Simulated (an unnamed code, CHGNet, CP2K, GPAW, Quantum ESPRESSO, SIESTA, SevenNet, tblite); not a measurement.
## Void in Rb2H4Pd (98 atoms) in SIESTA

Aim: run void in Rb2H4Pd (98 atoms) in SIESTA and see how near its forces come to a plane-wave reference.

Calculated with SIESTA 5.4.2; the method is named at each step.

In doubt: a PseudoDojo file used here is known to give poor structures and forces (steps 2, 3), which bears on pressures, cells, forces and phonons.

## (1) Set-up

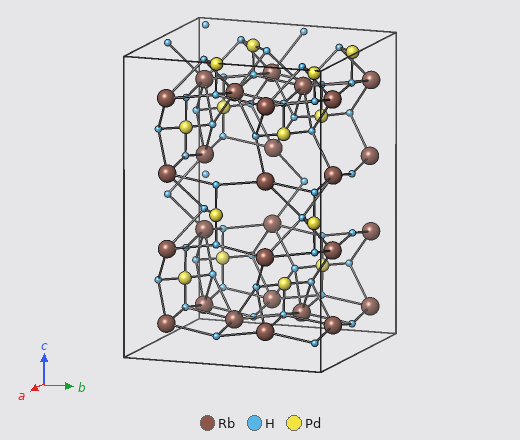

The cell as given, slightly off an axis (rubidium brown, hydrogen blue, palladium yellow). Bonds to atoms that aren't drawn are left out.

The cell holds 98 atoms: 28 Rb, 56 H and 14 Pd. Cell: a = 11.654 Å, b = 11.654 Å, c = 16.990 Å, α = 90.0°, β = 90.0°, γ = 90.0°. It derives from Rb2H4Pd (P4_2/mnm (measured, COD)), repeated 2×2×2. P4_2/mnm (COD entry) Rb2H4Pd (cell 5.827, 5.827, 8.495, 90, 90, 90), 2 x 2 x 2 conventional cells, the 4 Rb, 8 H, 2 Pd nearest the centre removed; not relaxed, displaced by a Gaussian of 0.02 Å. Then every atom was moved at random, 0.02 Å r.m.s. a Cartesian component (hydrogen 0.6 of that). Nearest the centre at fractional (0.520, 0.540, 0.507): Rb44 at 3.77 Å, Rb31 at 3.90 Å, Rb68 at 3.92 Å, Rb55 at 4.05 Å, H73 at 4.66 Å, H48 at 4.73 Å, H37 at 4.81 Å, H74 at 4.91 Å.

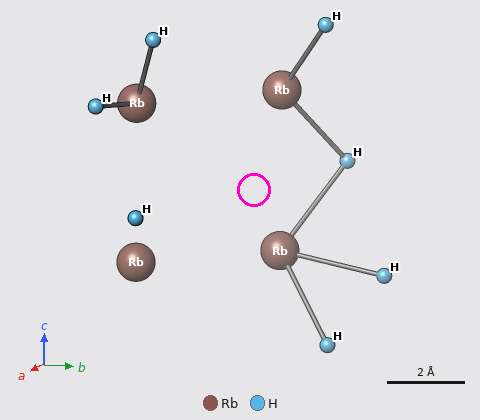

The atoms within 5 Å of the centre. A ring marks the centre wherever it is empty. Bonds to atoms that aren't drawn are left out.

The yardstick, on the same geometry:

* method: Kohn-Sham DFT, PBE, PAW, plane waves (unnamed code); cutoff 420 eV, Γ point, fermi-dirac smearing of 0.05 eV; PAW set soft_2
* r.m.s. force component: 0.3625 eV/Å
* longest force: 2.057 eV/Å
* pressure: 0.07884 GPa
* SCF cycles: 18
* time: 39 s on 4 threads of Arm Neoverse V2, shared host
* CPU time: 2.5 min

## (2) PBE, DZP, shift 0.01 Ry, mesh 300 Ry

Method: Kohn-Sham DFT, PBE, PseudoDojo 0.4.1 norm-conserving pseudopotentials (converted to PSML), numerical atomic orbitals (DZP), diagonalisation.

The .psml files are PseudoDojo norm-conserving potentials that we converted to this format, checked against plane waves on the same files for H, C, O, Si, Ge and Ca alone.

Input file input.fdf:

```
SystemLabel cell
NumberOfAtoms 98
NumberOfSpecies 3
%block ChemicalSpeciesLabel
  1 37 Rb
  2 1 H
  3 46 Pd
%endblock ChemicalSpeciesLabel
LatticeConstant 1.0 Ang
%block LatticeVectors
  11.65400 0.00000 0.00000
  0.00000 11.65400 0.00000
  0.00000 0.00000 16.99000
%endblock LatticeVectors
PAO.BasisSize DZP
PAO.EnergyShift 0.01 Ry
XC.Functional GGA
XC.Authors PBE
MeshCutoff 300 Ry
%block kgrid_Monkhorst_Pack
  1 0 0 0.0
  0 1 0 0.0
  0 0 1 0.0
%endblock kgrid_Monkhorst_Pack
SolutionMethod diagon
OccupationFunction FD
ElectronicTemperature 580 K
SCF.Mixer.Method Pulay
SCF.Mixer.Weight 0.05
SCF.Mixer.History 8
SCF.Mix Hamiltonian
MaxSCFIterations 300
SCF.DM.Tolerance 1e-04
SCF.H.Tolerance 1.0e-3 eV
WriteForces T
Write.HirshfeldPop T
Write.VoronoiPop T
Write.DM F
Write.H F
XML.Write F
AtomicCoordinatesFormat Fractional
%block AtomicCoordinatesAndAtomicSpecies
  0.00074 0.24807 0.12778 1
  0.00180 0.25173 0.37561 1
  0.25216 0.99717 0.12575 1
  0.24938 0.00019 0.37471 1
  0.09791 0.10130 0.99647 2
  0.40160 0.39769 0.00031 2
  0.14830 0.35497 0.25006 2
  0.35064 0.14901 0.25095 2
  0.99915 0.00149 0.09948 2
  0.25342 0.24939 0.34700 2
  0.25133 0.24860 0.15115 2
  0.99794 0.00010 0.40023 2
  0.99851 0.99783 0.99603 3
  0.25092 0.24722 0.24904 3
  0.99980 0.25179 0.62605 1
  0.00030 0.24647 0.87609 1
  0.25098 0.99525 0.62492 1
  0.24961 0.00083 0.87710 1
  0.09755 0.10193 0.50016 2
  0.14681 0.34950 0.75297 2
  0.35137 0.15160 0.74741 2
  0.99831 0.00001 0.60027 2
  0.24739 0.25011 0.84879 2
  0.25098 0.24849 0.65262 2
  0.99952 0.00141 0.90249 2
  0.00358 0.99859 0.49820 3
  0.25127 0.25175 0.75006 3
  0.99806 0.74948 0.12491 1
  0.00124 0.74890 0.37220 1
  0.25723 0.50001 0.12580 1
  0.24985 0.49933 0.37479 1
  0.10129 0.60256 0.99920 2
  0.39541 0.89465 0.99873 2
  0.14816 0.85076 0.24860 2
  0.35475 0.65364 0.24755 2
  0.00208 0.50244 0.09846 2
  0.25195 0.75057 0.34782 2
  0.25286 0.75042 0.15118 2
  0.99909 0.50002 0.40143 2
  0.99832 0.50174 0.00184 3
  0.24762 0.75295 0.24933 3
  0.00141 0.75174 0.62451 1
  0.00043 0.75274 0.87396 1
  0.25036 0.50451 0.62688 1
  0.25316 0.49781 0.87664 1
  0.09857 0.60350 0.50123 2
  0.14754 0.85351 0.74737 2
  0.34937 0.64742 0.74886 2
  0.99742 0.49925 0.60030 2
  0.25187 0.75069 0.84961 2
  0.99999 0.49865 0.89915 2
  0.99932 0.49937 0.49980 3
  0.25577 0.74996 0.74587 3
  0.50087 0.24804 0.12626 1
  0.49955 0.24956 0.37632 1
  0.74897 0.99793 0.12679 1
[... 38 atom lines left out ...]
  0.85101 0.64430 0.75076 2
  0.75256 0.74888 0.85133 2
  0.50083 0.50066 0.90141 2
  0.75070 0.74844 0.74931 3
%endblock AtomicCoordinatesAndAtomicSpecies
```

The run is started by

```console
$ OMP_NUM_THREADS=1 mpirun -np 2 siesta < input.fdf > output.txt
```

What it wrote:

```text
Version         : 5.4.2
reinit: System Name:
reinit: System Label: cell
initatom: Reading input for the pseudopotentials and atomic orbitals ----------
Species number:   1 Atomic number:   37 Label: Rb
Species number:   2 Atomic number:    1 Label: H
Species number:   3 Atomic number:   46 Label: Pd
Ground state valence configuration (from tables):   5s01  5p00  4d00  4f00
Ground state valence configuration (from tables):   1s01  2p00  3d00  4f00
Ground state valence configuration (from tables):   5s01  5p00  4d09  4f00
---- Processing specs for species: Rb
GGA--PBE XC_GGA_X_PBE--XC_GGA_C_PBE pb
Semicore shell(s) with  8 electrons included in the valence for Rb
---- Processing specs for species: H
GGA--PBE XC_GGA_X_PBE--XC_GGA_C_PBE pb
---- Processing specs for species: Pd
GGA--PBE XC_GGA_X_PBE--XC_GGA_C_PBE pb
Semicore shell(s) with  8 electrons included in the valence for Pd
Semicore shell(s): 4s 4p
Fallback to non-perturbative polarization scheme for Rb
Please see the manual if this is not desired in principle
Semicore shell(s): 4s 4p
Fallback to non-perturbative polarization scheme for Pd
Please see the manual if this is not desired in principle
H pseudopotential only contains V_ls up to l=1 -- lmxkb reset.
Pd pseudopotential only contains V_ls up to l=2 -- lmxkb reset.
Using PAO.SplitTailNorm
%block ChemicalSpeciesLabel
    1   37 Rb                      # Species index, atomic number, species label
    2    1 H                       # Species index, atomic number, species label
    3   46 Pd                      # Species index, atomic number, species label
%endblock ChemicalSpeciesLabel
%block PAO.Basis                 # Define Basis set
Rb                    4                    # Species label, number of l-shells
 n=4   0   1                         # n, l, Nzeta
   3.767
   1.000
 n=5   0   2                         # n, l, Nzeta
  10.297      7.969
   1.000      1.000
 n=4   1   1                         # n, l, Nzeta
   4.520
[...]
H                     1                    # Species label, number of l-shells
 n=1   0   2 P   1                   # n, l, Nzeta, Polarization, NzetaPol
   5.233      3.529
[...]
Pd                    5                    # Species label, number of l-shells
[...]
n=5   1   1                         # n, l, Nzeta
   7.504
   1.000
 n=4   2   2                         # n, l, Nzeta
   4.908      3.224
   1.000      1.000
%endblock PAO.Basis
coor:   Atomic-coordinates input format  =     Fractional
siesta: System type = bulk
initatomlists: Number of atoms, orbitals, and projectors:     98   798  1036
siesta: ******************** Simulation parameters ****************************
Total number of electrons:   560.000000
Total ionic charge:   560.000000
 Kpoints in:            1 . Kpoints trimmed:            1
siesta: k-grid: Number of k-points = 1
siesta: k-points from Monkhorst-Pack grid
siesta: k-cutoff (effective) =     5.827 Ang
siesta: k-point supercell and displacements
siesta: k-grid:     1     0     0      0.000
siesta: k-grid:     0     1     0      0.000
siesta: k-grid:     0     0     1      0.000
                     ====================================
                        Single-point calculation
                     ====================================
outcell: Unit cell vectors (Ang):
       11.654000    0.000000    0.000000
        0.000000   11.654000    0.000000
        0.000000    0.000000   16.990000
outcell: Cell vector modules (Ang)   :   11.654000   11.654000   16.990000
outcell: Cell angles (23,13,12) (deg):     90.0000     90.0000     90.0000
outcell: Cell volume (Ang**3)        :   2307.5090
Gamma-point calculation with interaction between periodic images
Some features might not work optimally:
e.g. DM initialization from atomic data
Gamma-point calculation with interaction between periodic images
Some features might not work optimally:
e.g. DM initialization from atomic data
new_DM -- step:     1
Initializing Density Matrix...
Attempting to read DM from file... Failed...
DM filled with atomic data:
InitMesh: MESH = 128 x 128 x 180 = 2949120
InitMesh: Mesh cutoff (required, used) =   300.000   310.213 Ry
stepf: Fermi-Dirac step function
        iscf     Eharris(eV)        E_KS(eV)     FreeEng(eV)     dDmax    Ef(eV) dHmax(eV)
   scf:    1   -72996.082020   -73081.760238   -73081.760238  1.250158 -5.385477 12.209223
   scf:    2   -73090.899362   -73086.424164   -73086.424302  0.023933 -5.245048 11.019667
   scf:    3   -72956.858011   -73061.084912   -73061.142191  1.238560 -4.878171 21.079714
[...]
scf:   10   -71518.037672   -72536.382891   -72536.462101  1.494128 -3.367489147.796140
[...]
scf:   75   -73108.698720   -73108.698741   -73108.808585  0.000093 -4.492736  0.001604
   scf:   76   -73108.698762   -73108.698752   -73108.808585  0.000046 -4.492773  0.000511
SCF Convergence by DM+H criterion
max |DM_out - DM_in|         :     0.0000459937
max |H_out - H_in|      (eV) :     0.0005109557
SCF cycle converged after 76 iterations
Using DM_out to compute the final energy and forces
siesta: E_KS(eV) =           -73108.6988
siesta: E_KS - E_eggbox =    -73108.6988
siesta: Atomic forces (eV/Ang):
     1   -0.017467    0.047541   -0.056644
     2   -0.344866    0.240941   -0.012828
     3   -0.066025   -0.009531   -0.006103
[...]
97    0.020568   -0.042376    0.108932
    98   -0.194967   -0.067941    1.798068
----------------------------------------
   Tot   -0.001302   -0.005871    0.004094
----------------------------------------
   Max    1.966458
   Res    0.383145    sqrt( Sum f_i^2 / 3N )
----------------------------------------
   Max    1.966458    constrained
Stress tensor Voigt[x,y,z,yz,xz,xy] (kbar):       -5.14       -6.90        2.89        0.35       -0.53        0.89
(Free)E + p*V (eV/cell)   -73104.4157
Target enthalpy (eV/cell)   -73108.8086
siesta: Program's energy decomposition (eV):
siesta: Ebs     =    -13137.801519
siesta: Eions   =     92621.194681
siesta: Ena     =     10146.087508
siesta: Ekin    =     23566.924347
siesta: Enl     =      -471.833070
siesta: DEna    =       190.868094
siesta: DUscf   =        33.248619
siesta: Ex      =    -13072.077218
siesta: Ec      =      -880.722352
siesta: Exc     =    -13952.799570
siesta: Eharris =    -73108.698762
siesta: Etot    =    -73108.698752
siesta: FreeEng =    -73108.808585
siesta: Final energy (eV):
siesta:  Band Struct. =  -13137.801519
siesta:       Kinetic =   23566.924347
siesta:       Hartree =   32221.302310
siesta:         Exch. =  -13072.077218
siesta:         Corr. =    -880.722352
siesta:   Exch.-corr. =  -13952.799570
siesta:  Ion-electron =  -89828.480253
siesta:       Ion-ion =  -25115.645586
siesta:         Total =  -73108.698752
siesta:         Fermi =      -4.492773
siesta: Stress tensor (static) (eV/Ang**3):
siesta:    -0.003206    0.000553   -0.000333
siesta:     0.000553   -0.004308    0.000220
siesta:    -0.000333    0.000220    0.001802
siesta: Cell volume =       2307.509015 Ang**3
siesta: Pressure (static):
siesta:                Solid            Molecule  Units
siesta:           0.00002073         -0.00004621  Ry/Bohr**3
siesta:           0.00190372         -0.00424315  eV/Ang**3
siesta:           3.05009365         -6.79828050  kBar
    Orbital volume contribution        =          88.969673 eV
    (Free)E + p_basis*V_orbitals       =      -73019.838911 eV
    (Free)Eharris+ p_basis*V_orbitals  =      -73019.838922 eV
Hirshfeld Atomic Populations:
Atom #   charge [q] valence [e]  Species
     1     0.356186    8.643814  Rb
     2     0.333666    8.666334  Rb
     3     0.353252    8.646748  Rb
[...]
5    -0.157395    1.157395  H
     6    -0.157889    1.157889  H
     7    -0.163612    1.163612  H
[...]
13    -0.064951   18.064951  Pd
    14    -0.067485   18.067485  Pd
[...]
26    -0.066665   18.066665  Pd
[...]
--------------------
 Total    -0.000024
Voronoi Atomic Populations:
Atom #   charge [q] valence [e]  Species
[...]
90     0.209986   17.790014  Pd
    91     0.275693    8.724307  Rb
    92     0.276238    8.723762  Rb
[...]
96    -0.075744    1.075744  H
    97    -0.185229    1.185229  H
    98     0.195220   17.804780  Pd
--------------------
 Total    -0.000023
```

Hardware: 2 MPI ranks of Arm Neoverse V2, shared host.

Banners, paths, timers and routine set-up lines are dropped from the logs unmarked, and long logs keep their key lines alone; longer cuts are marked.

Against the reference:

| Quantity | Value |
| --- | --- |
| r.m.s. force component | 0.3831 eV/Å |
| r.m.s. difference of force components | 34.66 meV/Å |
| longest difference of force vectors | 181.6 meV/Å |
| force difference over r.m.s. force | 9.562 % |
| slope of forces against the reference's | 1.054 |
| correlation of force components | 0.9972 |
| pressure | 0.3051 GPa |
| pressure difference | 0.2263 GPa |

Length of the force difference by element (eV/Å):

```csv
element,atoms,mean,most
H,56,0.037,0.094
Pd,14,0.098,0.18
Rb,28,0.049,0.095
```

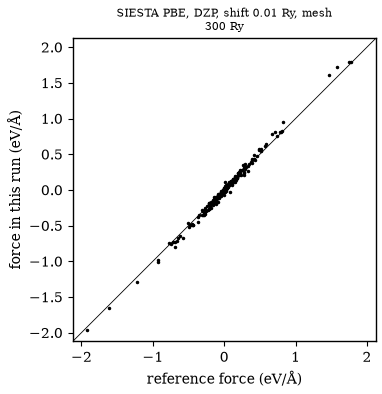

Force components against those of the reference; the line marks equality.

Local excerpt of 10 atoms (numbers count through the whole input) about Pd90, which bears the longest force; x, y, z are measured from there.

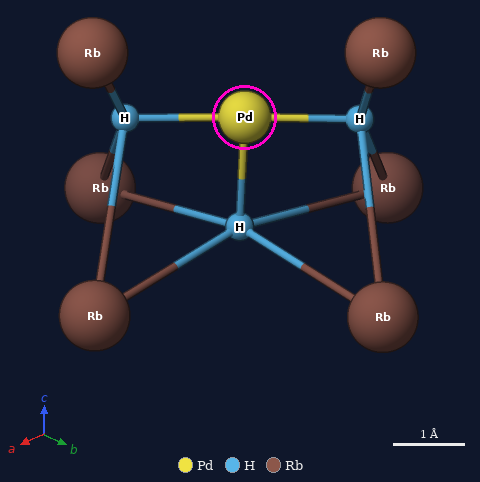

The atoms of the table, within 3.7 Å (arrows a, b, c point along x, y, z); some may hide others; the central atom is ringed.

```csv
atom,x,y,z,distance (Å),bonds,Hirshfeld charge (e),Fx,Fy,Fz (eV/Å)
Pd90,0.00,0.00,0.00,0.00,3,0.03,0.24,-0.80,-1.97
H85,-1.20,1.11,-0.04,1.64,4,-0.16,-0.02,0.19,-0.02
H86,1.19,-1.22,-0.05,1.70,4,-0.17,-0.19,0.36,0.06
H88,0.06,-0.05,-1.74,1.74,5,-0.08,-0.06,0.18,1.78
Rb57,0.04,2.85,2.09,3.54,7,0.35,-0.45,0.23,0.03
Rb56,0.00,2.86,-2.13,3.57,8,0.35,0.00,0.18,-0.03
Rb29,2.94,-0.04,2.04,3.58,7,0.35,0.03,-0.28,0.05
Rb81,-2.88,-0.10,-2.17,3.61,8,0.35,-0.14,0.15,0.25
Rb28,2.91,-0.03,-2.16,3.62,8,0.35,0.21,0.02,0.02
Rb82,0.02,-2.97,-2.22,3.71,8,0.35,-0.02,-0.12,0.36
```

Forces lie 9.6 % from the reference's; the SCF took 76 steps.

## (3) PBEsol, DZP, shift 0.01 Ry, mesh 300 Ry

Method: Kohn-Sham DFT, PBEsol, PseudoDojo 0.4.1 norm-conserving pseudopotentials (converted to PSML), numerical atomic orbitals (DZP), diagonalisation.

The pseudopotential files are exchanged too: the .psml files are now those for PBEsol.

input.fdf, as its differences from that of step 2:

```diff
@@ -17,3 +17,3 @@
 XC.Functional GGA
-XC.Authors PBE
+XC.Authors PBEsol
 MeshCutoff 300 Ry
```

What it wrote:

```text
Version         : 5.4.2
reinit: System Name:
reinit: System Label: cell
initatom: Reading input for the pseudopotentials and atomic orbitals ----------
Species number:   1 Atomic number:   37 Label: Rb
Species number:   2 Atomic number:    1 Label: H
Species number:   3 Atomic number:   46 Label: Pd
Ground state valence configuration (from tables):   5s01  5p00  4d00  4f00
Ground state valence configuration (from tables):   1s01  2p00  3d00  4f00
Ground state valence configuration (from tables):   5s01  5p00  4d09  4f00
---- Processing specs for species: Rb
GGA--PBEsol XC_GGA_X_PBE_SOL--XC_GGA_C_PBE_SOL ps
Semicore shell(s) with  8 electrons included in the valence for Rb
---- Processing specs for species: H
GGA--PBEsol XC_GGA_X_PBE_SOL--XC_GGA_C_PBE_SOL ps
[... lines left out ...]
Total number of electrons:   560.000000
[... lines left out ...]
stepf: Fermi-Dirac step function
        iscf     Eharris(eV)        E_KS(eV)     FreeEng(eV)     dDmax    Ef(eV) dHmax(eV)
[... lines left out ...]
SCF Convergence by DM+H criterion
[... lines left out ...]
SCF cycle converged after 65 iterations
[... lines left out ...]
   Max    2.132727
[... lines left out ...]
   Max    2.132727    constrained
Stress tensor Voigt[x,y,z,yz,xz,xy] (kbar):        4.83        3.18       14.62        0.38       -0.56        0.68
[... lines left out ...]
siesta: Etot    =    -72831.835601
siesta: FreeEng =    -72831.943487
siesta: Final energy (eV):
siesta:  Band Struct. =  -13165.611432
siesta:       Kinetic =   23514.582835
siesta:       Hartree =   32195.619671
siesta:         Exch. =  -12660.252619
siesta:         Corr. =    -964.459988
siesta:   Exch.-corr. =  -13624.712607
siesta:  Ion-electron =  -89806.974555
siesta:       Ion-ion =  -25110.350946
siesta:         Total =  -72831.835601
siesta:         Fermi =      -4.574003
siesta: Stress tensor (static) (eV/Ang**3):
siesta:     0.003012    0.000423   -0.000347
siesta:     0.000423    0.001987    0.000236
siesta:    -0.000347    0.000236    0.009124
siesta: Cell volume =       2307.509015 Ang**3
siesta: Pressure (static):
siesta:                Solid            Molecule  Units
siesta:          -0.00005127         -0.00013292  Ry/Bohr**3
siesta:          -0.00470751         -0.01220409  eV/Ang**3
siesta:          -7.54226612        -19.55311487  kBar
    Orbital volume contribution        =          88.517546 eV
    (Free)E + p_basis*V_orbitals       =      -72743.425941 eV
    (Free)Eharris+ p_basis*V_orbitals  =      -72743.425941 eV
Hirshfeld Atomic Populations:
Atom #   charge [q] valence [e]  Species
     1     0.344886    8.655114  Rb
     2     0.321674    8.678326  Rb
     3     0.341506    8.658494  Rb
[...]
5    -0.150475    1.150475  H
     6    -0.151017    1.151017  H
     7    -0.156193    1.156193  H
[...]
13    -0.069110   18.069110  Pd
    14    -0.072398   18.072398  Pd
[...]
26    -0.071979   18.071979  Pd
[...]
--------------------
 Total     0.000008
Voronoi Atomic Populations:
Atom #   charge [q] valence [e]  Species
[...]
90     0.210286   17.789714  Pd
    91     0.270880    8.729120  Rb
    92     0.271391    8.728609  Rb
[...]
96    -0.073843    1.073843  H
    97    -0.184188    1.184188  H
    98     0.195875   17.804125  Pd
--------------------
 Total     0.000008
```

Compared with the plane-wave run:

```yaml
r_m_s_force_component: 0.4037 eV/Å
r_m_s_difference_of_force_components: 56.09 meV/Å
longest_difference_of_force_vectors: 287.6 meV/Å
force_difference_over_r_m_s_force: 15.48 %
slope_of_forces_against_the_reference_s: 1.108
correlation_of_force_components: 0.995
pressure: -0.7543 GPa
pressure_difference: -0.8331 GPa
```

Against the first run (9.6 %), the force difference from the reference is 15 %; the model has changed, so this is no error of the program alone.

(Part 1 of 2 ends here.)

[Also dropped from logs without a mark: logging warnings of Python, and SIESTA's first energy breakdown and zero terms.]

[Logs are printed without paths, hosts, clocks, repeated set-up lines and the standing remarks that a program may print on its own settings, such as how far it seeks lower states.]

[Hosts, paths, dates, database ids (printed as entryN), source tags and the programs' standing remarks are cut or masked in the printed files.]

[This study's Quantum ESPRESSO runs used version 7.5.]
